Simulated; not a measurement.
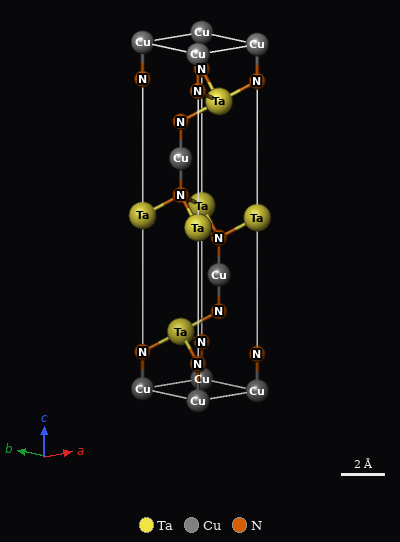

Fig. 1: The structure as given in the input (ball-and-stick view of the cell 3 times as large as that of the calculation, set on its symmetry axes, seen at an oblique angle). An atom can appear more than once, as a periodic image.

## TaCuN2: single-point calculation

System: TaCuN2 (4 atoms in the cell).
Method: DFT, PBE, plane waves, PAW, no spin polarisation.

The structure derives from an entry of the Crystallography Open Database. The geometry comes from this level: r2SCAN. It belongs to a series of runs on one base structure; here: drawn settings.

**The input**
```yaml
crystal:
  lattice:
    - [1.5697417283, 0.9062908094, 5.7952954659]
    - [-1.5697417283, 0.9062908094, 5.7952954659]
    - [0.0, -1.8125816188, 5.7952954659]
  atoms:
    - { symbol: Ta, position: [0.5, 0.5, 0.5] }
    - { symbol: Cu, position: [0.0, 0.0, 0.0] }
    - { symbol: "N", position: [0.106125496, 0.106125496, 0.106125496] }
    - { symbol: "N", position: [0.893874504, 0.893874504, 0.893874504] }
kpoints:
  mp_grid: { grid: [4, 4, 4] }
hamiltonian:
  xc: pbe
scf:
  occupations: { method: fixed }
output:
  optics:
    e_range: [0, 6]
    de: 0.05
    sigma: 0.15
    scissors: 0.6
    scheme: gaussian
    bands: scf
  write_density: true
  write_potential: true
  elf: true
  volumetric_format: npy
```

Launched with:
```bash
dft run input.yaml --threads 4 --pin off --max-ram 3686MiB --backend cpu --events-out ev --progress --plain --runs-dir out
```

**What the program printed**
```
basis.fft_grid_basis auto: the FFT boxes are laid along the combinations [[1, -1, 0], [0, 1, 0], [0, -1, 1]] of the cell's own vectors, 3.139, 6.072 and 3.139 Å long. The dense box has 24×45×24 points. Along the cell's own vectors, as sized, it would have 45×45×45, 3.52 times as many. Of the 12 symmetry operations that the crystal satisfies within crystal.symmetry.tolerance (time reversal apart; of a slab, those that keep its plane) the dense box along the cell's own vectors carries 12, and the one as laid loses 8 of those. basis.fft_grid_basis: typed keeps the cell's own vectors: state it where this run's energies or levels are differenced outside the engine with another run's, or held beside a run that keeps those vectors. Those combinations have planes normal to reciprocal vector 3, as the cell's own vectors have. Each planar average written beside output.write_density, output.write_potential has a row for each plane of the box: 24. The volumetric files lie along those combinations, not along the cell's own vectors: a cube or XSF file states them, and fields.json those of NumPy files.
Engine: dft, aarch64-unknown-linux-gnu
Pseudopotentials: kind: paw
Pseudopotential: Ta, paw, valence charge 13, recommended cutoff 420 eV (normal), Ta.paw
Pseudopotential: Cu, paw, valence charge 19, recommended cutoff 420 eV (normal), Cu.paw
Pseudopotential: N, paw, valence charge 5, recommended cutoff 420 eV (normal), N.paw
Functional definition: PBE
  parameter kappa = 0.804
  parameter beta = 0.06672455060314922
  exchange = pbe_x(kappa = kappa, mu = beta*pi^2/3)
  correlation = pbe_c(beta = beta)
Crystal: 4 atoms, lattice volume = 49.468 Å³
Basis set: ecut = 420 eV, 973 PW (Γ), FFT grids on a1−a2, a2, −a2+a3
Bands: 26, of which v1, the nominal top of the filled ones, is band 21 counted from 1 (20 counted from 0)
Symmetry: 12 space group operations
Space group: R-3m (ITA 166), of the structure as read, at distance tolerance 3.7e-5 Å
k-points: 13 of 64
Non-local potential: Ta, projectors of the file, l = 0: 3, l = 1: 2, l = 2: 2, l = 3: 1
Non-local potential: Cu, projectors of the file, l = 0: 3, l = 1: 2, l = 2: 3, l = 3: 1
Non-local potential: N, projectors of the file, l = 0: 2, l = 1: 2, l = 2: 1
PAW form: soft (Blöchl's): semilocal exchange-correlation on the pseudo side does not see the compensation charge
PAW one-centre angular grid: Ta, 590 points (default); XC on 64 Gauss nodes
PAW one-centre angular grid: Cu, 590 points (default); XC on 64 Gauss nodes
PAW one-centre angular grid: N, 110 points (default); XC on 64 Gauss nodes
Initial density: superposition of atomic densities (neutral atoms: chi_scale 0, normalization atom), corrected by the library's trained network
Initial wavefunctions: pseudopotential atomic-orbital guess
Functional: x = pbe(κ = 0.804, μ = 0.2195149727645171), c = pbe(β = 0.06672455060314922)
SCF iter   1: F=—  HF=-17327.471052 eV  |F-HF|=—  |Δ(HF+E_count)|=         —  Δρ=4.82e-3  dr2=1.21e-2  ethr=1.77e-3  ⟨swp⟩=4.5  Hψ=1219  notcnv=0  defer=28
preconditioner: auto → none  [insulator: Δε(μ)=0.529 eV  Ē_g=8.552 eV  n_scr=16 (ndim 8)  ℏωp=26.9 eV  f_vac=0.002  ε∞_Penn≈10.9]
SCF iter   2: F=—  HF=-17327.472581 eV  |F-HF|=—  |Δ(HF+E_count)|=   1.53e-3  Δρ=5.42e-3  dr2=1.54e-2  ethr=2.89e-5  ⟨swp⟩=2.5  Hψ=651  notcnv=0  defer=39
SCF iter   3: F=—  HF=-17327.470892 eV  |F-HF|=—  |Δ(HF+E_count)|=   1.69e-3  Δρ=3.79e-3  dr2=6.79e-3  ethr=2.89e-5  ⟨swp⟩=2.0  Hψ=493  notcnv=0  defer=39
SCF iter   4: F=—  HF=-17327.469965 eV  |F-HF|=—  |Δ(HF+E_count)|=   9.27e-4  Δρ=7.50e-4  dr2=2.60e-4  ethr=1.62e-5  ⟨swp⟩=2.0  Hψ=434  notcnv=0  defer=34
SCF iter   5: F=—  HF=-17327.469983 eV  |F-HF|=—  |Δ(HF+E_count)|=   1.79e-5  Δρ=2.76e-4  dr2=2.75e-5  ethr=6.19e-7  ⟨swp⟩=2.1  Hψ=464  notcnv=0  defer=17
SCF iter   6: F=—  HF=-17327.469992 eV  |F-HF|=—  |Δ(HF+E_count)|=   8.25e-6  Δρ=7.58e-5  dr2=1.59e-6  ethr=6.54e-8  ⟨swp⟩=2.0  Hψ=442  notcnv=0  defer=13
SCF iter   7: F=—  HF=-17327.469991 eV  |F-HF|=—  |Δ(HF+E_count)|=   2.11e-7  Δρ=1.82e-5  dr2=1.26e-7  ethr=3.78e-9  ⟨swp⟩=2.3  Hψ=495  notcnv=0  defer=13
SCF iter   8: F=—  HF=-17327.469991 eV  |F-HF|=—  |Δ(HF+E_count)|=   3.90e-8  Δρ=5.81e-6  dr2=1.54e-8  ethr=3.00e-10  ⟨swp⟩=2.0  Hψ=446  notcnv=0  defer=13
SCF iter   9: F=—  HF=-17327.469991 eV  |F-HF|=—  |Δ(HF+E_count)|=  3.71e-10  Δρ=7.59e-7  dr2=1.11e-10  ethr=3.66e-11  ⟨swp⟩=2.2  Hψ=497  notcnv=0  defer=13
SCF iter  10: F=-17327.469991 eV  HF=-17327.469991 eV  |F-HF|=0.00e0  |Δ(HF+E_count)|=  8.73e-11  Δρ=5.04e-8  dr2=8.05e-13  ethr=1.00e-12  ⟨swp⟩=7.3  Hψ=1300  notcnv=0
SCF 1 converged in 10 iterations: F = -17327.469991 eV  dr2 = 8.05e-13
  greatest PAW one-centre occupation: 1.000 electrons in one spin orbital (limit 2), on the Cu atom at site 1 (counted from 0), in its partial waves of l = 0
```

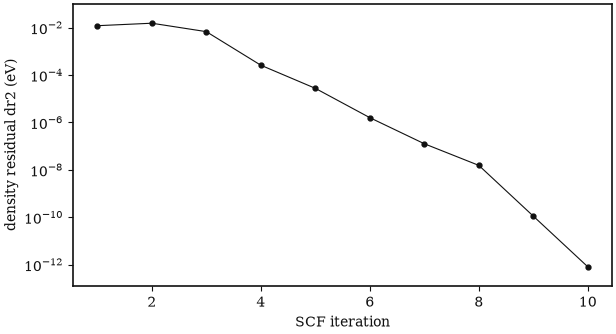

Fig. 2: Convergence of the self-consistent field: density residual dr2 against the SCF iteration. The residual falls almost steadily, with no more than small rises.

```
Optics k sum: 0 of 13 k-points
Optics k sum: 1 of 13 k-points
Optics k sum: 2 of 13 k-points
Optics k sum: 3 of 13 k-points
Optics k sum: 4 of 13 k-points
Optics k sum: 5 of 13 k-points
Optics k sum: 6 of 13 k-points
Optics k sum: 7 of 13 k-points
Optics k sum: 8 of 13 k-points
Optics k sum: 9 of 13 k-points
Optics k sum: 10 of 13 k-points
Optics k sum: 11 of 13 k-points
Optics k sum: 12 of 13 k-points
Optics k sum: 13 of 13 k-points
Optics k sum: 0 of 13 k-points
Optics k sum: 1 of 13 k-points
Optics k sum: 2 of 13 k-points
Optics k sum: 3 of 13 k-points
Optics k sum: 4 of 13 k-points
Optics k sum: 5 of 13 k-points
Optics k sum: 6 of 13 k-points
Optics k sum: 7 of 13 k-points
Optics k sum: 8 of 13 k-points
Optics k sum: 9 of 13 k-points
Optics k sum: 10 of 13 k-points
Optics k sum: 11 of 13 k-points
Optics k sum: 12 of 13 k-points
Optics k sum: 13 of 13 k-points
NSCF: frozen V_eff on 1 k-points
NSCF: frozen V_eff on 1 k-points
NSCF: frozen V_eff on 1 k-points
SCF converged after 10 iterations
Free energy (F): -17327.469991 eV
Harris-Foulkes:  -17327.469991 eV  (|F-HF|=0.00e0)
Internal energy: -17327.469991 eV  (E = F + TS)
E sigma→0 (E₀):  -17327.469991 eV
Fermi energy:    13.053819 eV
--- Per-component energies (eV) ---
  E_band       = -569.981718
  E_kinetic    = 926.208256
  E_local      = -6075.310721  (includes V_loc(G=0)·N_el)
  E_nonlocal   = 497.915445
  E_hartree    = 2579.316653
  E_xc         = -427.099553
  E_vxc        = -470.820250  (∫ρ·V_xc dr)
  E_paw        = -10316.026385  (= ΣΔE_a)
  E_vpaw       = -606.608356  (= ΣTr[D̂ρ^β])
  E_aug_tail   = 0.000620  (compensation charges beyond the density's cutoff)
  E_ewald      = -4512.474306
  E_smearing   = -0.000000  (= −TS)
  E_closure    = -0.000000  (closes the sum)
  Σ components = -17327.469991   (vs F -17327.469991, Δ=0.00e0)
--- Band table (eV; the first three rows and the last of 13) ---
  k-point 0: bands = ["-98.8837", "-56.4971", "-56.1534", "-56.1534", "-55.8212", "-22.4118", "-22.0857", "-22.0857", "-3.2683", "-0.5007", "5.3616", "7.5666", "7.5666", "9.5555", "10.5772", "11.0813", "11.0813", "11.2490", "11.2490", "12.0253", "12.0253", "14.2907", "14.2907", "14.6091", "17.3537", "20.5413"]
  k-point 1: bands = ["-98.8836", "-56.4968", "-56.1562", "-56.1542", "-55.8043", "-22.4045", "-22.3526", "-22.1541", "-2.2635", "-1.0129", "6.3733", "7.1883", "8.2177", "8.7437", "10.2687", "10.4412", "10.7115", "11.1984", "11.3249", "11.7148", "12.0482", "14.4663", "15.3587", "15.9410", "17.7480", "19.4007"]
  k-point 2: bands = ["-98.8834", "-56.4966", "-56.1590", "-56.1549", "-55.7874", "-22.7028", "-22.2958", "-22.2214", "-1.8293", "-0.7251", "6.0782", "7.8668", "8.5678", "8.8301", "8.9791", "9.9019", "10.5512", "11.5730", "12.0338", "12.4238", "12.6884", "13.5336", "16.2013", "16.4482", "16.8835", "19.4229"]
  k-point 12: bands = ["-98.8837", "-56.4971", "-56.1534", "-56.1534", "-55.8212", "-22.4122", "-22.0857", "-22.0857", "-3.0787", "-0.9343", "6.7025", "7.7047", "7.7047", "8.5097", "9.6404", "10.3413", "10.3413", "11.0925", "11.0925", "13.0538", "13.0538", "14.2277", "14.2277", "15.9998", "17.7008", "19.8647"]
```

**File rho_z.tsv**
```
# z_ang	rho[e/angstrom^3]
# format = dft-planar-average/11
# lattice	1.569741728	0.906290809	5.795295466
# lattice	-1.569741728	0.906290809	5.795295466
# lattice	0.000000000	-1.812581619	5.795295466
# sites	4
# site	73	0.000000000	-0.000000000	8.692943199
# site	29	0.000000000	0.000000000	0.000000000
# site	7	0.000000000	-0.000000000	1.845085817
# site	7	0.000000000	-0.000000000	15.540800580
0.000000	1.937276e0
0.253006	1.789053e0
0.506012	1.438281e0
0.759018	1.066961e0
1.012024	7.898542e-1
1.265029	6.231553e-1
1.518035	5.407174e-1
1.771041	5.149385e-1
2.024047	5.227419e-1
2.277053	5.414239e-1
2.530059	5.543306e-1
2.783065	5.586906e-1
3.036071	5.593187e-1
3.289077	5.586906e-1
3.542083	5.543306e-1
3.795088	5.414239e-1
4.048094	5.227419e-1
4.301100	5.149385e-1
4.554106	5.407174e-1
4.807112	6.231553e-1
5.060118	7.898542e-1
5.313124	1.066961e0
5.566130	1.438281e0
5.819136	1.789053e0
```

**File v_z.tsv**
```
# z_ang	v_es[eV]	v_tot[eV]
# format = dft-planar-average/11
# xc	pbe
# density_cutoff_ev	1680
# datasets	Ta=:simpson_from_first_knot:soft	Cu=:simpson_from_first_knot:soft	N=:simpson_from_first_knot:soft
# lattice	1.569741728	0.906290809	5.795295466
# lattice	-1.569741728	0.906290809	5.795295466
# lattice	0.000000000	-1.812581619	5.795295466
# sites	4
# site	73	0.000000000	-0.000000000	8.692943199
# site	29	0.000000000	0.000000000	0.000000000
# site	7	0.000000000	-0.000000000	1.845085817
# site	7	0.000000000	-0.000000000	15.540800580
0.000000	2.945952e0	-9.903289e0
0.253006	3.138740e0	-9.620919e0
0.506012	3.674502e0	-8.839508e0
0.759018	4.427097e0	-7.747521e0
1.012024	5.261857e0	-6.554816e0
1.265029	6.095510e0	-5.399448e0
1.518035	6.851989e0	-4.375094e0
1.771041	7.339547e0	-3.659202e0
2.024047	7.394363e0	-3.401779e0
2.277053	7.030541e0	-3.604192e0
2.530059	6.467260e0	-4.068545e0
2.783065	6.021424e0	-4.470453e0
3.036071	5.862448e0	-4.618074e0
3.289077	6.021424e0	-4.470453e0
3.542083	6.467260e0	-4.068545e0
3.795088	7.030541e0	-3.604192e0
4.048094	7.394363e0	-3.401779e0
4.301100	7.339547e0	-3.659202e0
4.554106	6.851989e0	-4.375094e0
4.807112	6.095510e0	-5.399448e0
5.060118	5.261857e0	-6.554816e0
5.313124	4.427097e0	-7.747521e0
5.566130	3.674502e0	-8.839508e0
5.819136	3.138740e0	-9.620919e0
```

**File optics_head.txt**
```
# E[eV]	eps2_xx	eps2_yy	eps2_zz	eps2_xy	eps2_xz	eps2_yz	eps1_xx	eps1_yy	eps1_zz	eps1_xy	eps1_xz	eps1_yz	loss_summed_bands_xx	loss_summed_bands_yy	loss_summed_bands_zz
# format = dft-optics/6
# eps_inf(xx yy zz) = 12.915621 12.915621 10.554245
# eps_inf_bands = summed_by_request
# eps_inf_summed_bands(xx yy zz) = 12.915621 12.915621 10.554245
# k_sum = mesh_cells
# eps2_relative_error = 0.0044
# eps_inf_relative_error = 0.0048
# f_sum_n_eff(xx yy zz) = 10.993076 10.993076 10.936582 of n_electrons = 42.000000
# f_sum_n_eff_momentum_only(xx yy zz) = 9.401966 9.401966 8.729549
# loss_f_sum_n_eff(xx yy zz) = 12.053499 12.053499 11.831805
# perfect_screening_sum(xx yy zz) = 0.922574 0.922574 0.905251
# perfect_screening_sum_on_rows(xx yy zz) = 0.922574 0.922574 0.905251
# the maxima of the summed bands' own loss function (the loss_summed_bands columns) are measured between the rows too: peak_sampling_summed_bands says what part of their heights the rows count for, and missed_extrema_summed_bands lists those of which they count for under four fifths, the half width
# peak_sampling_summed_bands_xx(least_part_sampled least_sampled_at_ev n_extrema n_missed) = 9.986672e-1 3.4195094009345732 3 0
# peak_sampling_summed_bands_yy(least_part_sampled least_sampled_at_ev n_extrema n_missed) = 9.986672e-1 3.419509400934575 3 0
# peak_sampling_summed_bands_zz(least_part_sampled least_sampled_at_ev n_extrema n_missed) = 9.962856e-1 5.723889544368912 5 0
# n_bands = 26
# the loss_summed_bands columns' heights are not shown to be converged in n_bands (the SCF's count)
# valid_up_to_ev = 5.688911
# loss_band_truncation_warned_of = loss_summed_bands_zz
# least_direct_gap_ev = 8.451828e-1 at k(fractional) = 0.000000 0.000000 -0.500000, k_point = 2, channel = 0, bands = 20 21 (counted from 0)
# evaluated_top_ev = 121.500000
# all_electron_strengths = true
```

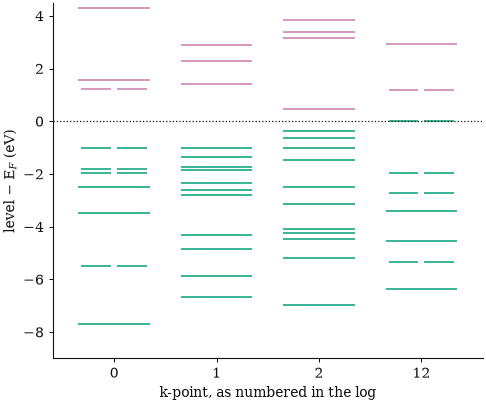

Fig. 3: Kohn–Sham levels near the Fermi level (dotted) at the few k-points that the log prints; levels within 0.02 eV of each other stand side by side. Among these points the highest filled and lowest empty levels are 0.48 eV apart, which is the gap on the mesh.

**Key numbers**

| quantity | value |
| --- | --- |
| outcome | converged |
| space group (tolerance 0.01 Å) | R-3m (166) |
| electrons treated | 42 |
| free energy | −17327.4700 eV |
| Fermi energy | 13.054 eV |
| gap on the k-point mesh | 0.48 eV |
| hardware | 4 threads of Arm Neoverse V1, 24 GiB of memory available, shared host |
| wall time | 6.2 s (CPU time 23 s) |
| peak memory | 0.59 GiB |

**Notes**

Settings chosen away from the usual ones: drawn settings. Spin–orbit coupling is left out, which matters for Ta.
